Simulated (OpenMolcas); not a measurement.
**V³⁺: multiconfigurational calculation**

- system: V³⁺, among 2 point charges of −0.65 e at 1.97 Å, linear (D∞h), whose field is part of the energies.
- method: state-averaged SS-CASPT2, IPEA shift 0.25, imaginary shift 0.1 hartree, closed shells 3s 3p correlated, active space 2 electrons in the shell 3d, basis ANO-RCC-VTZP, DKH2 scalar Hamiltonian, spin-orbit coupling by RASSI with atomic mean-field integrals (OpenMolcas)

## Summary

```
                                 quantity                                                                 value
                                  outcome                                                             converged
      energy of the lowest spin-free term                                                    −947.73343 hartree
    energy of the lowest spin-orbit level                                                    −947.73495 hartree
                CASPT2 correlation energy                                                       −0.2964 hartree
largest spread among components of a term                                                             32.3 cm⁻¹
                  lowest reference weight                                                                 0.945
                                 hardware  1 thread of Arm Neoverse V2, 24 GiB of memory available, shared host
                                wall time                                                                 2.7 s
```

## Remarks

Limits: point charges lack covalency, field too small at true ligand charges.

## Input file
```
&GATEWAY
Coord
1

V 0.0 0.0 0.0
Basis=ANO-RCC-VTZP
Group=XYZ
NoMove
AngMom=0.0 0.0 0.0
AMFI
XField
1 Angstrom 0
0.000000 0.000000 1.970000 -0.650000
&SEWARD
&RASSCF
FileOrb=start.orb
Symmetry=1
Spin=3
nActEl=2 0 0
Inactive=3 6
Ras2=5 0
CIRoot=10 10 1
SDav=10
CIMx=300
Iter=120 100
PrWF=0.3
OrbListing=Nothing
MaxOrb=0
>>> COPY $Project.JobIph JOB001
&RASSCF
FileOrb=start.orb
Symmetry=1
Spin=1
nActEl=2 0 0
Inactive=3 6
Ras2=5 0
CIRoot=15 15 1
SDav=15
CIMx=300
Iter=120 100
PrWF=0.3
OrbListing=Nothing
MaxOrb=0
>>> COPY $Project.JobIph JOB002
&RASSI
NrOfJobIphs=2 10 15
1 2 3 4 5 6 7 8 9 10
1 2 3 4 5 6 7 8 9 10 11 12 13 14 15
IphNames
JOB001
JOB002
EJob
SpinOrbit
DIPRint=1.0
SOCoupling=1000.0
Subsets=2
Property=9
'ANGMOM' 1 'ANGMOM' 2 'ANGMOM' 3 'MLTPL  1' 1 'MLTPL  1' 2 'MLTPL  1' 3
'AMFI' 1 'AMFI' 2 'AMFI' 3
SOProperty=3
'ANGMOM' 1 'ANGMOM' 2 'ANGMOM' 3
>>> COPY JOB001 $Project.JobIph
&CASPT2
Multistate=10 1 2 3 4 5 6 7 8 9 10
NoMult
Frozen=2 3
IPEA=0.25
Imaginary=0.1
MaxIter=60
WThr=0.0 0.3 0.05
PrWF=0.5
NoMix
>>> COPY JOB002 $Project.JobIph
&CASPT2
Multistate=15 1 2 3 4 5 6 7 8 9 10 11 12 13 14 15
NoMult
Frozen=2 3
IPEA=0.25
Imaginary=0.1
MaxIter=60
WThr=0.0 0.3 0.05
PrWF=0.5
NoMix
```

The file start.orb holds starting orbitals from an earlier step. A driver script formed the levels outside the program, from RASSI's spin-orbit matrix and the CASPT2 energies (for multi-state variants, the effective Hamiltonian), averaged over the components of each term or state. The log and the time are those of the CASPT2 step.

Command:
```bash
OMP_NUM_THREADS=1 MOLCAS_MEM=1689 MOLCAS_PROJECT=a pymolcas a.inp > a.log  # once for each step of the input, in one work folder
```

## The program's output (extracts)
```
--- CASPT2 ---
Orbital specifications:
      -----------------------

      Symmetry species                           1   2
                                                ag  au
      Frozen orbitals                            2   3
      Inactive orbitals                          1   3
      Active orbitals                            5   0
      Secondary orbitals                        22  23
      Deleted orbitals                           0   0
      Number of basis functions                 30  29
Type of calculation                        SS-CASPT2
      Fock operator                              state-specific
      IPEA shift                                 0.25
      Real shift                                 0.00
      Imaginary shift                            0.10
      The input orbitals will be transformed to quasi-canonical
Reference energy:        -947.4370689507
      E2 (Non-variational):      -0.2962817749
      Shift correction:          -0.0000834861
      E2 (Variational):          -0.2963652610
      Total energy:            -947.7334342116
      Residual norm:              0.0000006797
      Reference weight:           0.95657
      Contributions to the CASPT2 correlation energy
      Active & Virtual Only:         -0.0060135097
      One Inactive Excited:          -0.1065360159
      Two Inactive Excited:          -0.1837322493
Reference energy:        -947.4370689507
      E2 (Non-variational):      -0.2962817765
      Shift correction:          -0.0000834861
      E2 (Variational):          -0.2963652626
      Total energy:            -947.7334342133
      Residual norm:              0.0000006797
      Reference weight:           0.95657
      Contributions to the CASPT2 correlation energy
      Active & Virtual Only:         -0.0060135097
      One Inactive Excited:          -0.1065360176
      Two Inactive Excited:          -0.1837322492
::    CASPT2 Root  1     Total energy:   -947.73343421
::    CASPT2 Root  2     Total energy:   -947.73343421
::    CASPT2 Root  3     Total energy:   -947.72715562
::    CASPT2 Root  4     Total energy:   -947.72607028
::    CASPT2 Root  5     Total energy:   -947.72607026
::    CASPT2 Root  6     Total energy:   -947.71977974
::    CASPT2 Root  7     Total energy:   -947.71977990
::    CASPT2 Root  8     Total energy:   -947.67761831
::    CASPT2 Root  9     Total energy:   -947.65357948
::    CASPT2 Root 10     Total energy:   -947.65357946
--- CASPT2 ---
Orbital specifications:
      -----------------------

      Symmetry species                           1   2
                                                ag  au
      Frozen orbitals                            2   3
      Inactive orbitals                          1   3
      Active orbitals                            5   0
      Secondary orbitals                        22  23
      Deleted orbitals                           0   0
      Number of basis functions                 30  29
Type of calculation                        SS-CASPT2
      Fock operator                              state-specific
      IPEA shift                                 0.25
      Real shift                                 0.00
      Imaginary shift                            0.10
      The input orbitals will be transformed to quasi-canonical
Reference energy:        -947.3762443936
      E2 (Non-variational):      -0.3086568780
      Shift correction:          -0.0000957981
      E2 (Variational):          -0.3087526762
      Total energy:            -947.6849970698
      Residual norm:              0.0000006136
      Reference weight:           0.95332
      Contributions to the CASPT2 correlation energy
      Active & Virtual Only:         -0.0140832730
      One Inactive Excited:          -0.1038837214
      Two Inactive Excited:          -0.1906898836
Reference energy:        -947.3735540929
      E2 (Non-variational):      -0.3090262106
      Shift correction:          -0.0000996638
      E2 (Variational):          -0.3091258744
      Total energy:            -947.6826799674
      Residual norm:              0.0000006351
      Reference weight:           0.95309
      Contributions to the CASPT2 correlation energy
      Active & Virtual Only:         -0.0138965748
      One Inactive Excited:          -0.1045792240
      Two Inactive Excited:          -0.1905504118
::    CASPT2 Root  1     Total energy:   -947.68499707
::    CASPT2 Root  2     Total energy:   -947.68267997
::    CASPT2 Root  3     Total energy:   -947.68267997
::    CASPT2 Root  4     Total energy:   -947.67374536
::    CASPT2 Root  5     Total energy:   -947.67373683
::    CASPT2 Root  6     Total energy:   -947.66040056
::    CASPT2 Root  7     Total energy:   -947.66054782
::    CASPT2 Root  8     Total energy:   -947.64986302
::    CASPT2 Root  9     Total energy:   -947.64986193
::    CASPT2 Root 10     Total energy:   -947.63645975
::    CASPT2 Root 11     Total energy:   -947.63652643
::    CASPT2 Root 12     Total energy:   -947.62351239
::    CASPT2 Root 13     Total energy:   -947.62351238
::    CASPT2 Root 14     Total energy:   -947.62025663
::    CASPT2 Root 15     Total energy:   -947.52811082
```

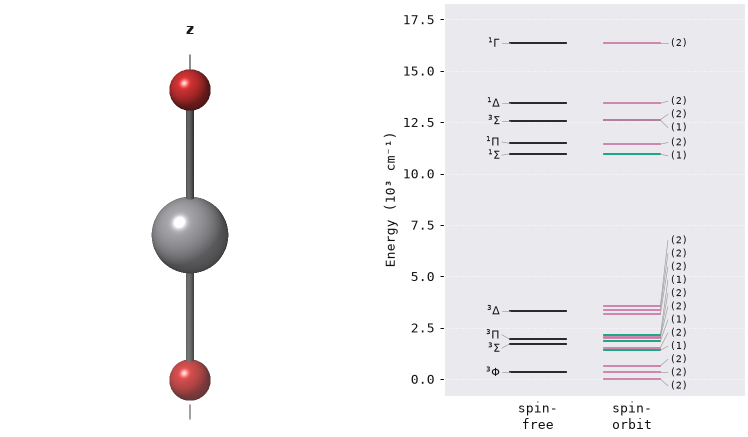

Fig. 1: V³⁺ (3d²) among 2 point charges of −0.65 e at 1.97 Å, arranged as: linear (D∞h), with its levels. Labels give the representation in O, Td, D4 or D3 as the site allows (double group for half-integer spin) where it could be assigned and, in brackets, the degeneracy; spin-free states, where drawn, share the zero of the spin-orbit levels. The ground level is doubly degenerate, 100 % from states of spin multiplicity 3. Its principal g values are 0.00, 0.00 and 2.00, easy-axis. The next level lies at 321 cm⁻¹. The lowest spin-free state is ³Φ, from the free-ion F term; of the same spin there follow at 1,380 cm⁻¹ (³Σ), 1,620 cm⁻¹ (³Π) and 3,000 cm⁻¹ (³Δ) above it.
